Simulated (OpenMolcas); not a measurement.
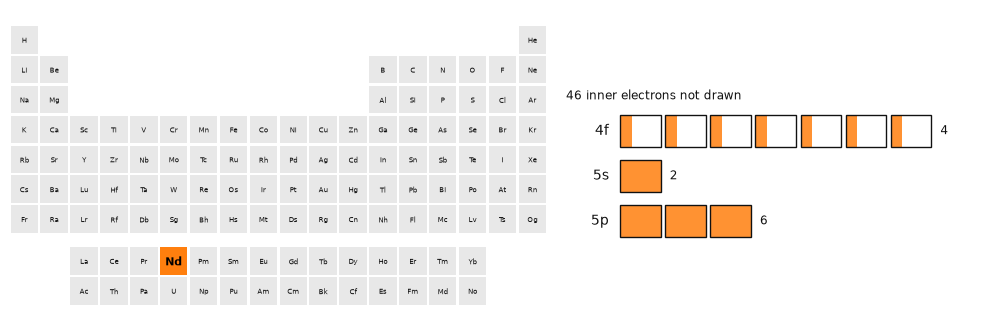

Left, the place of neodymium in the periodic table; right, the outer shells of the leading configuration of the lowest level: a box for each of the 2l + 1 orbitals, shaded by the share of the shell that is filled, with the electron count at the right.

# Multiconfigurational calculation for Nd²⁺ (part 1 of 2)

System: Nd²⁺, among 6 point charges of −1 e at 3.13 Å, octahedron (Oh), whose field is part of the energies.
Method: state-averaged CASSCF, active space 4 electrons in the shell 4f, basis ANO-RCC-VDZP, DKH2 scalar Hamiltonian, spin-orbit coupling by RASSI with atomic mean-field integrals (OpenMolcas).

### Summary

```
                                 quantity                                                                 value
                                  outcome                                                             converged
      energy of the lowest spin-free term                                                   −9617.49679 hartree
    energy of the lowest spin-orbit level                                                   −9617.51164 hartree
largest spread among components of a term                                                              0.1 cm⁻¹
                                 hardware  1 thread of Arm Neoverse V2, 24 GiB of memory available, shared host
                                wall time                                                                  60 s
```

### Notes

Without dynamic correlation the splittings between terms come out too large, often by 20 to 50 %. To bear in mind: high states of lower spin left out of the spin-orbit mixing; point charges have no covalency; spin-free states above about 34,000 cm⁻¹ are left out of the spin-orbit step.

### Input
```
&GATEWAY
Coord
1

Nd 0.0 0.0 0.0
Basis=ANO-RCC-VDZP
Group=XYZ
NoMove
AngMom=0.0 0.0 0.0
AMFI
XField
3 Angstrom 0
3.130000 0.000000 0.000000 -1.000000
0.000000 3.130000 0.000000 -1.000000
0.000000 0.000000 3.130000 -1.000000
&SEWARD
&RASSCF
FileOrb=start.orb
Symmetry=1
Spin=5
nActEl=4 0 0
Inactive=15 12
Ras2=0 7
CIRoot=35 35 1
SDav=35
CIMx=300
Iter=120 100
PrWF=0.3
OrbListing=Nothing
MaxOrb=0
>>> COPY $Project.JobIph JOB001
&RASSCF
FileOrb=start.orb
Symmetry=1
Spin=3
nActEl=4 0 0
Inactive=15 12
Ras2=0 7
CIRoot=162 162 1
SDav=210
CIMx=300
Iter=120 100
PrWF=0.3
OrbListing=Nothing
MaxOrb=0
CIOnly
>>> COPY $Project.JobIph JOB002
&RASSCF
FileOrb=start.orb
Symmetry=1
Spin=1
nActEl=4 0 0
Inactive=15 12
Ras2=0 7
CIRoot=162 162 1
SDav=196
CIMx=300
Iter=120 100
PrWF=0.3
OrbListing=Nothing
MaxOrb=0
CIOnly
>>> COPY $Project.JobIph JOB003
&RASSI
NrOfJobIphs=3 32 106 31
1 2 3 4 5 6 7 8 9 10 11 12 13 14 15 16 17 18 19 20 21 22 23 24 25 26 27
28 29 30 31 32
1 2 3 4 5 6 7 8 9 10 11 12 13 14 15 16 17 18 19 20 21 22 23 24 25 26 27
28 29 30 31 32 33 34 35 36 37 38 39 40 41 42 43 44 45 46 47 48 49 50 51
52 53 54 55 56 57 58 59 60 61 62 63 64 65 66 67 68 69 70 71 72 73 74 75
76 77 78 79 80 81 82 83 84 85 86 87 88 89 90 91 92 93 94 95 96 97 98 99
100 101 102 103 104 105 106
1 2 3 4 5 6 7 8 9 10 11 12 13 14 15 16 17 18 19 20 21 22 23 24 25 26 27
28 29 30 31
IphNames
JOB001
JOB002
JOB003
EJob
SpinOrbit
DIPRint=1.0
SOCoupling=1000.0
Subsets=2
Property=9
'ANGMOM' 1 'ANGMOM' 2 'ANGMOM' 3 'MLTPL  1' 1 'MLTPL  1' 2 'MLTPL  1' 3
'AMFI' 1 'AMFI' 2 'AMFI' 3
SOProperty=3
'ANGMOM' 1 'ANGMOM' 2 'ANGMOM' 3
```

The file start.orb holds starting orbitals from an earlier step. A driver script formed the levels outside the program, from RASSI's spin-orbit matrix and the active-space energies, averaged over the components of each term or state.

Run as:
```bash
OMP_NUM_THREADS=1 MOLCAS_MEM=2252 MOLCAS_PROJECT=a pymolcas a.inp > a.log  # once for each step of the input, in one work folder
```

### The program's output (extracts)
```
--- SEWARD ---
Basis set label: ND.ANO-RCC...7S6P4D2F1G.

      Electronic valence basis set:
      ------------------
      Associated Effective Charge  60.000000 au
      Associated Actual Charge     60.000000 au
      Nuclear Model: Point charge

      Shell  nPrim  nBasis  Cartesian Spherical Contaminant
         s      25       7        X
         p      22       6        X
         d      15       4                 X
         f      11       2                 X
         g       4       1                 X
                  Relativistic Douglas-Kroll-Hess integrals:
                    - DKH order of Hamiltonian: 2
                    - DKH order of Properties : 0
                  Atomic mean-field integrals
--- RASSCF ---
Wave function specifications:
      -----------------------------

      Number of closed shell electrons          54
      Number of electrons in active shells       4
      Max number of holes in RAS1 space          0
      Max nr of electrons in RAS3 space          0
      Number of inactive orbitals               27
      Number of active orbitals                  7
      Number of secondary orbitals              34
      Spin quantum number                      2.0
      State symmetry                             1
Orbital specifications:
      -----------------------

      Symmetry species                           1   2
                                                ag  au
      Frozen orbitals                            0   0
      Inactive orbitals                         15  12
      Active orbitals                            0   7
      RAS1 orbitals                              0   0
      RAS2 orbitals                              0   7
      RAS3 orbitals                              0   0
      Secondary orbitals                        21  13
      Deleted orbitals                           0   0
      Number of basis functions                 36  32
      Number of CSFs                            35
      Number of root(s) required                35
      Iter CI   SX   CI       RASSCF       Energy    max ROT     max BLB   max BLB  Level Ln srch  Step   QN
          iter iter root      energy       change     param      element    value   shift minimum  type update
 Nr of preliminary CI iterations:   1
      Total energies have been shifted. Add                -9000.00 au
        1   1    7    0  -617.42635473    0.00E+00   3.53E-02   15  17 1  4.28E-02*  0.70   0.00    SX    NO
        2   1    7    0  -617.43468368   -8.33E-03* -8.00E-03   10  23 1 -2.81E-02*  0.61   0.00    SX    NO
        3   1    7    0  -617.43567006   -9.86E-04*  4.76E-03   12  25 1  7.16E-03*  0.64   0.00    SX    NO
        4   1    7    0  -617.43582353   -1.53E-04* -1.25E-03   13  26 1 -3.72E-03*  0.63   0.00    SX    NO
        5   1    6    0  -617.43584690   -2.34E-05*  4.89E-04   12  25 1  1.16E-03*  0.63   0.77    QN   YES
        6   1    5    0  -617.43585100   -4.11E-06*  1.43E-04   12  22 2  3.69E-04*  0.63   1.19    QN   YES
        7   1    4    0  -617.43585136   -3.59E-07*  5.42E-05   12  22 2  1.22E-04*  0.63   1.25    QN   YES
        8   1    4    0  -617.43585139   -2.79E-08*  4.66E-06   15  16 1 -1.67E-05   0.63   1.08    QN   YES
        9   1    3    0  -617.43585139   -6.55E-10   2.21E-06   15  16 1 -8.26E-06   0.63   1.25    QN   YES
      Convergence after  9 iterations
       10   1    3    0  -617.43585139   -6.91E-11   2.21E-06   15  16 1 -1.17E-06   0.63   1.25    QN   YES
      Natural orbitals and occupation numbers for root  1
      sym 2:   0.500939   0.795113   0.567357   0.500939   0.500939   0.567357   0.567357
      Natural orbitals and occupation numbers for root  2
      sym 2:   0.354870   0.570512   0.812892   0.195317   0.950313   0.456621   0.659476
      Natural orbitals and occupation numbers for root  3
      sym 2:   0.820529   0.187809   0.614401   0.919848   0.403887   0.492067   0.561460
::    RASSCF root number  1 Total energy:  -9617.49678948
::    RASSCF root number  2 Total energy:  -9617.49673089
::    RASSCF root number  3 Total energy:  -9617.49673089
::    RASSCF root number  4 Total energy:  -9617.49673089
::    RASSCF root number  5 Total energy:  -9617.49668570
::    RASSCF root number  6 Total energy:  -9617.49668570
::    RASSCF root number  7 Total energy:  -9617.49668570
::    RASSCF root number  8 Total energy:  -9617.49632454
::    RASSCF root number  9 Total energy:  -9617.49632447
::    RASSCF root number 10 Total energy:  -9617.49632447
::    RASSCF root number 11 Total energy:  -9617.49632447
::    RASSCF root number 12 Total energy:  -9617.49632446
::    RASSCF root number 13 Total energy:  -9617.49632446
::    RASSCF root number 14 Total energy:  -9617.43628024
::    RASSCF root number 15 Total energy:  -9617.43594576
::    RASSCF root number 16 Total energy:  -9617.43594576
::    RASSCF root number 17 Total energy:  -9617.43594576
::    RASSCF root number 18 Total energy:  -9617.43586409
::    RASSCF root number 19 Total energy:  -9617.43561319
::    RASSCF root number 20 Total energy:  -9617.43561319
::    RASSCF root number 21 Total energy:  -9617.43561319
::    RASSCF root number 22 Total energy:  -9617.40167465
::    RASSCF root number 23 Total energy:  -9617.40140642
::    RASSCF root number 24 Total energy:  -9617.40140642
::    RASSCF root number 25 Total energy:  -9617.40140642
::    RASSCF root number 26 Total energy:  -9617.40120750
::    RASSCF root number 27 Total energy:  -9617.40120750
::    RASSCF root number 28 Total energy:  -9617.40074565
::    RASSCF root number 29 Total energy:  -9617.40074565
::    RASSCF root number 30 Total energy:  -9617.40074565
--- RASSCF ---
Wave function specifications:
      -----------------------------

      Number of closed shell electrons          54
      Number of electrons in active shells       4
      Max number of holes in RAS1 space          0
      Max nr of electrons in RAS3 space          0
      Number of inactive orbitals               27
      Number of active orbitals                  7
      Number of secondary orbitals              34
      Spin quantum number                      1.0
      State symmetry                             1
Orbital specifications:
      -----------------------

      Symmetry species                           1   2
                                                ag  au
      Frozen orbitals                            0   0
      Inactive orbitals                         15  12
      Active orbitals                            0   7
      RAS1 orbitals                              0   0
      RAS2 orbitals                              0   7
      RAS3 orbitals                              0   0
      Secondary orbitals                        21  13
      Deleted orbitals                           0   0
      Number of basis functions                 36  32
      Number of CSFs                           210
      Number of root(s) required               162
      Iter CI   SX   CI       RASSCF       Energy    max ROT     max BLB   max BLB  Level Ln srch  Step   QN
          iter iter root      energy       change     param      element    value   shift minimum  type update
 Nr of preliminary CI iterations:   1
        1   1    0    0 -9617.35384587    0.00E+00   0.00E+00   16  29 2 -6.68E-03*  0.00   0.00    SX    NO
      Natural orbitals and occupation numbers for root  1
      sym 2:   0.560212   0.591335   0.593064   0.550065   0.557199   0.579750   0.568375
      Natural orbitals and occupation numbers for root  2
      sym 2:   0.549777   0.596759   0.555626   0.566070   0.554201   0.579749   0.597818
      Natural orbitals and occupation numbers for root  3
      sym 2:   0.558596   0.579750   0.593513   0.549732   0.595202   0.567504   0.555703
::    RASSCF root number  1 Total energy:  -9617.42478516
::    RASSCF root number  2 Total energy:  -9617.42478516
::    RASSCF root number  3 Total energy:  -9617.42478516
::    RASSCF root number  4 Total energy:  -9617.42477181
::    RASSCF root number  5 Total energy:  -9617.42477181
::    RASSCF root number  6 Total energy:  -9617.42477181
::    RASSCF root number  7 Total energy:  -9617.42468527
::    RASSCF root number  8 Total energy:  -9617.42464893
::    RASSCF root number  9 Total energy:  -9617.42464893
::    RASSCF root number 10 Total energy:  -9617.42464893
::    RASSCF root number 11 Total energy:  -9617.42463071
::    RASSCF root number 12 Total energy:  -9617.42463071
::    RASSCF root number 13 Total energy:  -9617.42460551
::    RASSCF root number 14 Total energy:  -9617.42460551
::    RASSCF root number 15 Total energy:  -9617.42460551
::    RASSCF root number 16 Total energy:  -9617.40498927
::    RASSCF root number 17 Total energy:  -9617.40498927
::    RASSCF root number 18 Total energy:  -9617.40498927
::    RASSCF root number 19 Total energy:  -9617.40490797
::    RASSCF root number 20 Total energy:  -9617.40490797
::    RASSCF root number 21 Total energy:  -9617.40441539
::    RASSCF root number 22 Total energy:  -9617.40441539
::    RASSCF root number 23 Total energy:  -9617.40441539
::    RASSCF root number 24 Total energy:  -9617.40425079
::    RASSCF root number 25 Total energy:  -9617.40425079
::    RASSCF root number 26 Total energy:  -9617.40425079
::    RASSCF root number 27 Total energy:  -9617.39717935
::    RASSCF root number 28 Total energy:  -9617.39717935
::    RASSCF root number 29 Total energy:  -9617.39717935
::    RASSCF root number 30 Total energy:  -9617.39691398
--- RASSCF ---
Wave function specifications:
      -----------------------------

      Number of closed shell electrons          54
      Number of electrons in active shells       4
      Max number of holes in RAS1 space          0
      Max nr of electrons in RAS3 space          0
      Number of inactive orbitals               27
      Number of active orbitals                  7
      Number of secondary orbitals              34
      Spin quantum number                      0.0
      State symmetry                             1
Orbital specifications:
      -----------------------

      Symmetry species                           1   2
                                                ag  au
      Frozen orbitals                            0   0
      Inactive orbitals                         15  12
      Active orbitals                            0   7
      RAS1 orbitals                              0   0
      RAS2 orbitals                              0   7
      RAS3 orbitals                              0   0
      Secondary orbitals                        21  13
      Deleted orbitals                           0   0
      Number of basis functions                 36  32
      Number of CSFs                           196
      Number of root(s) required               162
      Iter CI   SX   CI       RASSCF       Energy    max ROT     max BLB   max BLB  Level Ln srch  Step   QN
          iter iter root      energy       change     param      element    value   shift minimum  type update
 Nr of preliminary CI iterations:   1
        1   1    0    0 -9617.29291270    0.00E+00   0.00E+00   16  29 2 -1.17E-02*  0.00   0.00    SX    NO
      Natural orbitals and occupation numbers for root  1
      sym 2:   0.514592   0.384787   0.792815   0.595441   0.298142   0.825610   0.588614
      Natural orbitals and occupation numbers for root  2
      sym 2:   0.395473   0.340617   0.707263   0.384787   0.686243   0.648474   0.837143
      Natural orbitals and occupation numbers for root  3
      sym 2:   0.393153   0.402343   0.631937   0.533573   0.686346   0.589819   0.762827
::    RASSCF root number  1 Total energy:  -9617.38077773
::    RASSCF root number  2 Total energy:  -9617.38077773
::    RASSCF root number  3 Total energy:  -9617.38077720
::    RASSCF root number  4 Total energy:  -9617.38077720
::    RASSCF root number  5 Total energy:  -9617.38077720
::    RASSCF root number  6 Total energy:  -9617.38077215
::    RASSCF root number  7 Total energy:  -9617.38077215
::    RASSCF root number  8 Total energy:  -9617.38077215
::    RASSCF root number  9 Total energy:  -9617.38067913
::    RASSCF root number 10 Total energy:  -9617.38067913
::    RASSCF root number 11 Total energy:  -9617.38067567
::    RASSCF root number 12 Total energy:  -9617.38067567
::    RASSCF root number 13 Total energy:  -9617.38067567
::    RASSCF root number 14 Total energy:  -9617.38067113
::    RASSCF root number 15 Total energy:  -9617.38067113
::    RASSCF root number 16 Total energy:  -9617.38067113
::    RASSCF root number 17 Total energy:  -9617.38066229
::    RASSCF root number 18 Total energy:  -9617.36757481
::    RASSCF root number 19 Total energy:  -9617.36757481
::    RASSCF root number 20 Total energy:  -9617.36756207
::    RASSCF root number 21 Total energy:  -9617.36756207
::    RASSCF root number 22 Total energy:  -9617.36756207
::    RASSCF root number 23 Total energy:  -9617.35810326
::    RASSCF root number 24 Total energy:  -9617.35810326
::    RASSCF root number 25 Total energy:  -9617.35810326
::    RASSCF root number 26 Total energy:  -9617.35738864
::    RASSCF root number 27 Total energy:  -9617.35738864
::    RASSCF root number 28 Total energy:  -9617.35712598
::    RASSCF root number 29 Total energy:  -9617.35712598
::    RASSCF root number 30 Total energy:  -9617.35712598
```

(Continued in part 2.)
